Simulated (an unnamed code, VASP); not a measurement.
## FeSi2 (Linzhiite) in two plane-wave programs

One calculation is typed for both programs; each brings its own data sets and cutoff. How far apart do they land?

Program: the unnamed code. Level of theory: plane waves, with VASP 6.6.1 beside it; relaxation of cell and atoms at PBEsol and relaxation of cell and atoms at PBE. Results are calculated unless marked as measured.

## Step 1: The starting structure

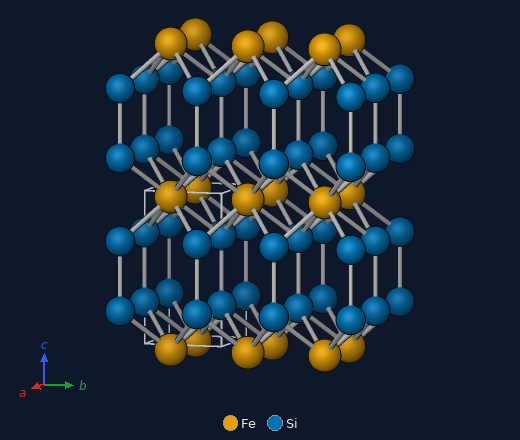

The cell as given, slightly off an axis (iron orange, silicon blue). 2×3×2 cells are drawn. Some periodic images of atoms are drawn too.

## Step 2: unnamed code: relaxation of cell and atoms, PBEsol

The unnamed code runs on its default PAW (the set named soft_2) files.

The relaxed volume is the usual yardstick between codes: its relative difference is about their pressure difference at one cell divided by the bulk modulus.

The input, input.yaml:

```yaml
crystal:
  lattice:
    - [2.696, 0.0, 0.0]
    - [0.0, 2.696, 0.0]
    - [0.0, 0.0, 5.147]
  atoms:
    - { symbol: Fe, position: [0.5, 0.5, 0.0], spin: 3.0 }
    - { symbol: Si, position: [0.0, 0.0, 0.2717] }
    - { symbol: Si, position: [0.0, 0.0, 0.7283] }
hamiltonian:
  xc: pbesol
  pseudopotentials: { kind: paw }
magnetization:
  spin_polarized: true
kpoints:
  mp_grid: { grid: [8, 8, 5] }
scf:
  occupations: { method: fermi_dirac, width: 0.05 }
relax:
  f_tol: 0.01
  max_steps: 60
  cell: { stress_tol: 0.05 }
output:
  forces: true
  stress: true
```

The run is started by

```
$ dft run input.yaml --threads 4 --pin off --max-ram 9216MiB --backend cpu --events-out ev --progress --plain --runs-dir out
```

Numbers of over 12 decimals in the logs are rounded to 6 here.

Output:

```text
Engine: dft, x86_64-unknown-linux-gnu
Pseudopotentials: kind: paw
Pseudopotential: Fe, paw, valence charge 16, recommended cutoff 420 eV (normal), Fe.paw
Pseudopotential: Si, paw, valence charge 4, recommended cutoff 420 eV (normal), Si.paw
Functional definition: PBEsol
  exchange = pbesol_x
  correlation = pbesol_c
Crystal: 3 atoms, lattice volume = 37.411 Å³
Basis set: ecut = 420 eV, 757 PW (Γ), exchange–correlation on 40×40×72 points (8 copies of the dense FFT grid, shifted against one another)
Bands: 18, of which v1, the nominal top of the filled ones, is band 12 counted from 1 (11 counted from 0)
Symmetry: 16 space group operations
Space group: P4/mmm (ITA 123), of the structure as read, at distance tolerance 3.3e-5 Å
Magnetic group: BNS 123.339 (UNI 999), of the structure as read, at distance tolerance 3.3e-5 Å
k-points: 45 of 320
Non-local potential: Fe, projectors of the file, l = 0: 3, l = 1: 2, l = 2: 3, l = 3: 1
Non-local potential: Si, projectors of the file, l = 0: 2, l = 1: 2, l = 2: 2
PAW form: soft (Blöchl's): semilocal exchange-correlation on the pseudo side does not see the compensation charge
PAW frozen core: Fe, regenerated for the run's functional, and the local potential with it (the file was generated under x = pbe(κ = 0.804, μ = 0.219515), c = pbe(β = 0.066725))
PAW frozen core: Si, regenerated for the run's functional, and the local potential with it (the file was generated under x = pbe(κ = 0.804, μ = 0.219515), c = pbe(β = 0.066725))
PAW one-centre angular grid: Fe, 590 points (default); XC on 64 Gauss nodes
PAW one-centre angular grid: Si, 110 points (default); XC on 64 Gauss nodes
Initial density: superposition of atomic densities (chi_scale 0.1, normalization cell)
Starting moments: Σ|m| = 3 μB on 1 of 3 sites
Initial wavefunctions: pseudopotential atomic-orbital guess
Functional: x = pbesol(κ = 0.804, μ = 0.123457), c = pbesol(β = 0.046)
SCF iter   1: F=—  HF=-5691.176110 eV  |F-HF|=—  |Δ(HF+E_count)|=         —  Δρ=7.89e-2 (↑7.89e-2 ↓3.43e-2)  dr2=2.01e0  dr2_m=6.63e-1  M=1.738 μB ∫|m|=2.371 μB  β_m=0.30  ethr=3.10e-3  ⟨swp⟩=5.8  Hψ=8103  notcnv=0
Mixer restart at iter 1: flushing history
preconditioner: auto → none  [metal: Δε(μ)=0.024 eV  Ē_g=9.264 eV  σ=0.050 eV  W_gap=0.12  n_scr=8 (ndim 8)  ℏωp=24.3 eV  f_vac=0.000  D(μ)=1.73/eV (n_scr^D=16)  sad-step TF]
SCF iter   2: F=—  HF=-5690.855774 eV  |F-HF|=—  |Δ(HF+E_count)|=   3.20e-1  Δρ=4.40e-2 (↑4.03e-2 ↓4.40e-2)  dr2=1.13e0  dr2_m=4.99e-1  M=1.598 μB ∫|m|=2.221 μB  β_m=0.46  ethr=3.10e-3  ⟨swp⟩=2.2  Hψ=3241  notcnv=0  defer=85
SCF iter   3: F=—  HF=-5692.037662 eV  |F-HF|=—  |Δ(HF+E_count)|=    1.18e0  Δρ=3.98e-2 (↑3.98e-2 ↓2.60e-2)  dr2=2.42e-1  dr2_m=3.42e-1  M=1.485 μB ∫|m|=2.049 μB  β_m=0.54  ethr=3.10e-3  ⟨swp⟩=3.0  Hψ=2914  notcnv=0  defer=88
SCF iter   4: F=—  HF=-5693.755203 eV  |F-HF|=—  |Δ(HF+E_count)|=         —  Δρ=1.28e-1 (↑1.28e-1 ↓9.89e-2)  dr2=2.84e-1  dr2_m=4.33e0  M=0.141 μB ∫|m|=0.401 μB  β_m=1.00  ethr=1.01e-3  ⟨swp⟩=2.8  Hψ=3219  notcnv=0  defer=86
Mixer restart at iter 4: flushing history
SCF iter   5: F=—  HF=-5694.006992 eV  |F-HF|=—  |Δ(HF+E_count)|=   2.52e-1  Δρ=7.55e-2 (↑7.08e-2 ↓7.55e-2)  dr2=6.77e0  dr2_m=5.15e-3  M=0.211 μB ∫|m|=0.322 μB  β_m=0.54  ethr=2.08e-4  ⟨swp⟩=3.8  Hψ=4499  notcnv=0  defer=85
SCF iter   6: F=—  HF=-5696.456282 eV  |F-HF|=—  |Δ(HF+E_count)|=    2.45e0  Δρ=1.55e-1 (↑1.55e-1 ↓1.26e-1)  dr2=2.89e1  dr2_m=7.73e-2  M=0.059 μB ∫|m|=0.134 μB  β_m=0.34  ethr=2.08e-4  ⟨swp⟩=4.4  Hψ=5991  notcnv=0  defer=96  recentre
SCF iter   7: F=—  HF=-5693.334340 eV  |F-HF|=—  |Δ(HF+E_count)|=    3.12e0  Δρ=1.21e-2 (↑4.67e-3 ↓1.21e-2)  dr2=2.81e-2  dr2_m=2.30e-2  M=0.120 μB ∫|m|=0.199 μB  β_m=0.42  ethr=2.08e-4  ⟨swp⟩=4.4  Hψ=5619  notcnv=0  defer=83
SCF iter   8: F=—  HF=-5693.346255 eV  |F-HF|=—  |Δ(HF+E_count)|=   1.19e-2  Δρ=7.82e-3 (↑4.54e-3 ↓7.82e-3)  dr2=5.40e-3  dr2_m=1.29e-2  M=0.098 μB ∫|m|=0.158 μB  β_m=0.71  ethr=1.17e-4  ⟨swp⟩=1.6  Hψ=2544  notcnv=0  defer=88
SCF iter   9: F=—  HF=-5693.351674 eV  |F-HF|=—  |Δ(HF+E_count)|=   5.42e-3  Δρ=4.10e-3 (↑4.10e-3 ↓9.10e-4)  dr2=7.87e-3  dr2_m=1.27e-3  M=0.040 μB ∫|m|=0.057 μB  β_m=0.82  ethr=2.25e-5  ⟨swp⟩=2.3  Hψ=3154  notcnv=0  defer=90
SCF iter  10: F=—  HF=-5693.351243 eV  |F-HF|=—  |Δ(HF+E_count)|=   4.31e-4  Δρ=6.87e-4 (↑6.87e-4 ↓5.19e-4)  dr2=5.14e-4  dr2_m=2.46e-5  M=0.011 μB ∫|m|=0.014 μB  β_m=0.90  ethr=2.25e-5  ⟨swp⟩=1.7  Hψ=2265  notcnv=0  defer=90
SCF iter  11: F=—  HF=-5693.351493 eV  |F-HF|=—  |Δ(HF+E_count)|=   2.51e-4  Δρ=2.11e-4 (↑2.11e-4 ↓7.16e-5)  dr2=1.01e-5  dr2_m=6.57e-6  M=0.004 μB ∫|m|=0.006 μB  β_m=0.91  ethr=2.14e-6  ⟨swp⟩=2.2  Hψ=2177  notcnv=0  defer=89
SCF iter  12: F=—  HF=-5693.351512 eV  |F-HF|=—  |Δ(HF+E_count)|=   1.84e-5  Δρ=3.40e-5 (↑3.40e-5 ↓2.28e-5)  dr2=8.97e-8  dr2_m=2.60e-7  M=0.001 μB ∫|m|=0.001 μB  β_m=0.95  ethr=4.23e-8  ⟨swp⟩=2.4  Hψ=2569  notcnv=0  defer=88
SCF iter  13: F=—  HF=-5693.351512 eV  |F-HF|=—  |Δ(HF+E_count)|=   1.03e-7  Δρ=6.70e-6 (↑6.70e-6 ↓3.59e-6)  dr2=1.02e-8  dr2_m=3.83e-9  M=0.000 μB ∫|m|=0.000 μB  β_m=0.89  ethr=3.74e-10  ⟨swp⟩=2.1  Hψ=2693  notcnv=0  defer=88
SCF iter  14: F=—  HF=-5693.351512 eV  |F-HF|=—  |Δ(HF+E_count)|=   3.27e-9  Δρ=5.52e-7 (↑5.52e-7 ↓3.71e-7)  dr2=4.26e-10  dr2_m=2.31e-11  M=0.000 μB ∫|m|=0.000 μB  β_m=0.86  ethr=4.24e-11  ⟨swp⟩=2.0  Hψ=2506  notcnv=0  defer=88
SCF iter  15: F=-5693.351512 eV  HF=-5693.351512 eV  |F-HF|=6.08e-10  |Δ(HF+E_count)|=  2.55e-11  Δρ=6.40e-7 (↑6.40e-7 ↓4.93e-7)  dr2=6.39e-10  dr2_m=2.54e-12  M=-0.000 μB ∫|m|=0.000 μB  ethr=1.78e-12  ⟨swp⟩=1.0  Hψ=4218  notcnv=0
WARN: the starting moments were not kept: the SCF closed with an absolute magnetisation of 7.2e-6 μB, where they sum to 3 μB in size (1 site). That is at most 0.1 of that sum. Measured as dr2_m measures the in/out step, that magnetisation stands 6.5e-11 eV from none, at or under the dr2_threshold of 1.0e-7 eV: it is no larger than a step whose dr2_m would equal this threshold. The system may hold no moment; this SCF  [...]
SCF 1 converged in 15 iterations: F = -5693.351512 eV  dr2 = 6.39e-10
  greatest PAW one-centre occupation: 1.001 electrons in one spin orbital (limit 2), on the Fe atom at site 0 (counted from 0), in its partial waves of l = 1
relax step   1: F+E_penalty+E_count = -5693.35151195 eV  Δ(F+E_penalty+E_count) = +0.000e0 eV  max|allowed force component| = 9.899e-2 eV/Å  Δτ_max = 0.0000 Å  P = -4.277 GPa  Ω = 37.411 Å³  (15 SCF iters, dr2 threshold 1.00e-7 eV, accepted)
[...]
relax step   2: F+E_penalty+E_count = -5693.36116219 eV  Δ(F+E_penalty+E_count) = -9.650e-3 eV  max|allowed force component| = 8.836e-2 eV/Å  Δτ_max = 0.0012 Å  P = -1.664 GPa  Ω = 36.903 Å³  energy of the carried Pulay correction = +2.005e-4 eV  (11 SCF iters, dr2 threshold 3.00e-7 eV, accepted)
[...]
relax step   3: F+E_penalty+E_count = -5693.36296538 eV  Δ(F+E_penalty+E_count) = -1.803e-3 eV  max|allowed force component| = 7.597e-3 eV/Å  Δτ_max = 0.0021 Å  P = +0.062 GPa  Ω = 36.606 Å³  energy of the carried Pulay correction = +3.193e-4 eV  (10 SCF iters, dr2 threshold 3.00e-7 eV, accepted)
[...]
relax step   4: F+E_penalty+E_count = -5693.36296704 eV  Δ(F+E_penalty+E_count) = -1.653e-6 eV  max|allowed force component| = 7.071e-4 eV/Å  Δτ_max = 0.0003 Å  P = +0.001 GPa  Ω = 36.614 Å³  energy of the carried Pulay correction = +3.160e-4 eV  (7 SCF iters, dr2 threshold 3.01e-8 eV, accepted)
[...]
relax step   5: F+E_penalty+E_count = -5693.36270293 eV  Δ(F+E_penalty+E_count) = +2.641e-4 eV  max|allowed force component| = 5.709e-4 eV/Å  Δτ_max = 0.0000 Å  P = -0.012 GPa  Ω = 36.614 Å³  stress off target by 1.51e-2 GPa  SCF on the basis re-selected at this cell (its energy is not comparable with the rows above)  (11 SCF iters)
basis re-selected at this cell: Δ(F+E_penalty+E_count) = +2.641e-4 eV, ΔP = -0.013 GPa vs the last step (what re-selecting the basis moved, of the pressure what is left beyond the Pulay correction that the steps carried, after the strain that the cell walked since its last selection, with what the two solves' SCF thresholds leave and, on support functions, any second-order correction that the steps lacked; it is no measure of the basis error at this ecutwfc). The dense FFT grid was sized anew with the basis: this SCF ran on 18×18×36 points, the steps before it on 20×20×36, so part of this shift can come from that change (see relax.cell in the input reference). [rest of the remark cut]
SCF converged after 11 iterations
Magnetization: -0.0000 μB (12.0000 up, 12.0000 down)
Absolute magnetization: 0.0000 μB (∫|ρ↑−ρ↓|, with the PAW one-centre terms)
Spin contamination: 0.0000 ħ² per cell (⟨S²⟩ above its minimum at these occupations)
Per-site moments (μB) at R_I (Å): [(-6.057419178190134e-9, 0.968109), (1.392295778908694e-10, 0.961641), (1.392295188118286e-10, 0.961641)]
Free energy (F): -5693.362703 eV
Harris-Foulkes:  -5693.362703 eV  (|F-HF|=7.28e-12)
Internal energy: -5693.352624 eV  (E = F + TS)
E sigma→0 (E₀):  -5693.357664 eV
Entropy (-TS):   -0.010079 eV (-3.360 meV/atom)
Fermi energy:    14.412565 eV
--- Per-component energies (eV) ---
  E_band       = -220.993808
  E_kinetic    = 448.836372
  E_local      = -3504.366733  (includes V_loc(G=0)·N_el)
  E_nonlocal   = 264.208724
  E_hartree    = 1561.872216
  E_xc         = -232.966846
  E_vxc        = -253.734230  (∫ρ·V_xc dr)
  E_paw        = -2330.894699  (= ΣΔE_a)
  E_vpaw       = -299.683498  (= ΣTr[D̂ρ^β])
  E_aug_tail   = 0.000918  (compensation charges beyond the density's cutoff)
  E_ewald      = -1900.284899
  E_core_change = 0.242323  (= ΣΔE_core)
  E_smearing   = -0.010079  (= −TS)
  E_closure    = 0.000000  (closes the sum)
  Σ components = -5693.362703   (vs F -5693.362703, Δ=0.00e0)
--- Forces (eV/Å), atoms counted from 1 ---
  atom   1  Fe     0.00000000     0.00000000     0.00000000
  atom   2  Si     0.00000000     0.00000000    -0.00057089
  atom   3  Si     0.00000000     0.00000000     0.00057089
  max |Σ_I F_I| component: 3.47e-18 eV/Å
--- Stress (GPa, compression-positive) ---
       -0.009745       0.000000       0.000000
        0.000000      -0.009745       0.000000
        0.000000       0.000000      -0.015140
  P = ⅓ Tr σ = -0.0115 GPa (-0.115 kbar)
--- Relaxed structure (4 steps of the walk, 4 accepted, 1 SCFs on fresh bases) ---
  F+E_penalty+E_count = -5693.36270293 eV   max|allowed force component| = 5.709e-4 eV/Å   (the final SCF, on the basis selected at the relaxed cell)
  cell:  # Å, volume = 36.6142 Å³
    - [2.678656, 0, 0.0]
    - [0, 2.678656, 0.0]
    - [0.0, 0.0, 5.102885]
  atoms:
    - { symbol: Fe, position: [0.5, 0.5, 0.0] }
    - { symbol: Si, position: [0, 0, 0.271575] }
    - { symbol: Si, position: [0, 0, 0.728425] }
```

The job ended after 5.3 s (4 threads of Intel Xeon Platinum 8488C (Sapphire Rapids), shared host; peak memory 0.41 GiB; 18 s of CPU time).

(Part 1 of 2 ends here.)

[Lines on the potential files, build, host, timing and source positions are cut from VASP's logs without a mark.]

[Logs are printed without paths, hosts, clocks, repeated set-up lines and the standing remarks that a program may print on its own settings, such as how far it seeks lower states.]

[Hosts, paths, dates, database ids (printed as entryN), source tags and the programs' standing remarks are cut or masked in the printed files.]
